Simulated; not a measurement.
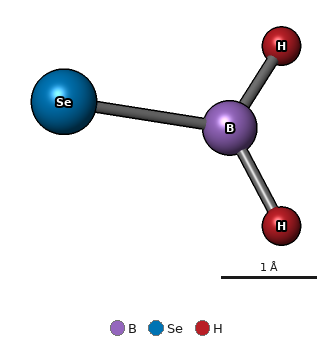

*The structure as given in the input (ball-and-stick view, seen at a tilt).*

Bond lengths as drawn: B–H 1.20 Å and B–Se 1.86 Å.

# Run report: BH$_{2}$Se, single-point calculation

- system: BH$_{2}$Se, multiplicity 2
- method: UKS PBE0-D4/def2-TZVPP

The geometry comes from this level: PBE0-D4/def2-TZVP.

### The input
```yaml
crystal:
  periodic: [false, false, false]
  atoms:
    - {symbol: B, position_ang: [-0.152135, 0.034189, -0.078383]}
    - {symbol: Se, position_ang: [1.471423, -0.330670, 0.758096]}
    - {symbol: H, position_ang: [-1.110257, -0.626479, 0.196837]}
    - {symbol: H, position_ang: [-0.209030, 0.922960, -0.876550]}
basis:
  gaussian: {orbitals: def2-TZVPP}
magnetization: {spin_polarized: true, initial_magnetization: 1}
hamiltonian: {xc: pbe0, dispersion: d4}
output: {orbitals: {seedname: orbitals}}
```

Launched with:
```bash
dft run in.yaml --threads 2 --pin off --events-out ev --progress --plain --max-ram 4352MiB
```

### Log
```
Functional definition: PBE0
  name "PBE0"
  cite "Adamo & Barone, J. Chem. Phys. 110, 6158 (1999) doi:10.1063/1.478522"
  cite "Perdew, Burke & Ernzerhof, Phys. Rev. Lett. 77, 3865 (1996) doi:10.1103/PhysRevLett.77.3865"
  parent pbe
  parameter a = 0.25
  parameter kappa = 0.804
  parameter beta = 0.06672455060314922
  exchange = (1 - a)*pbe_x(kappa = kappa, mu = beta*pi^2/3) + a*exact_x
  correlation = pbe_c(beta = beta)
699 factors; their error is unknown
mean field evaluation 1: about -66046.1943 eV, gradient 2.1e1 eV
mean field evaluation 2: about -66042.7034 eV, gradient 3.0e1 eV
mean field evaluation 4: about -66048.8688 eV, gradient 1.5e0 eV
mean field evaluation 8: about -66049.2935 eV, gradient 6.0e-2 eV
mean field evaluation 16: about -66049.2935 eV, gradient 5.9e-5 eV
mean field -66049.29348801 eV, -2427.2667658651 hartree, gradient 5.9e-5 eV, S^2 0.756143; 1 other end points of the search recorded, 0 dependent functions left out
reference -66049.29351279 eV, -2427.2667667759 hartree; 21, 20 occupied and 86, 87 virtual orbitals, 699 factors
Total energy: -66049.33339755 eV, -2427.2682325139 hartree
```

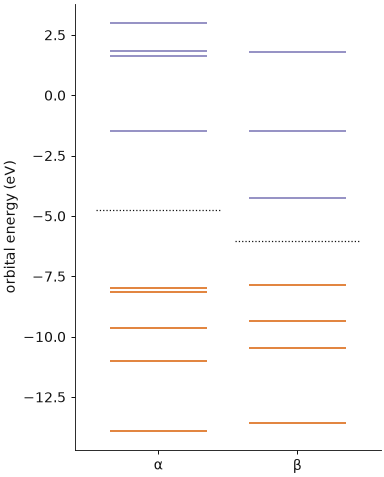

*Orbital energies near the frontier for α and β spins; the dotted line parts filled from empty levels, and levels within 0.02 eV of each other stand side by side.*

α: highest filled −7.99 eV, lowest empty −1.47 eV, 6.52 eV apart; β: highest filled −7.84 eV, lowest empty −4.25 eV, 3.59 eV apart.

### Summary

| quantity | value |
| --- | --- |
| outcome | converged |
| total energy | −66049.3334 eV |
| mean-field energy | −66049.2935 eV |
| dispersion energy | −0.0399 eV |
| ⟨S²⟩ | 0.756 |
| SCF solution under orbital rotations | stable |
| HOMO (either spin) | −7.84 eV |
| LUMO (either spin) | −4.25 eV |
| hardware | 2 threads of Arm Neoverse V1, 23 GiB of memory available, shared host |
| wall time | 1.8 s (CPU time 3.4 s) |
| peak memory | 0.2 GiB |
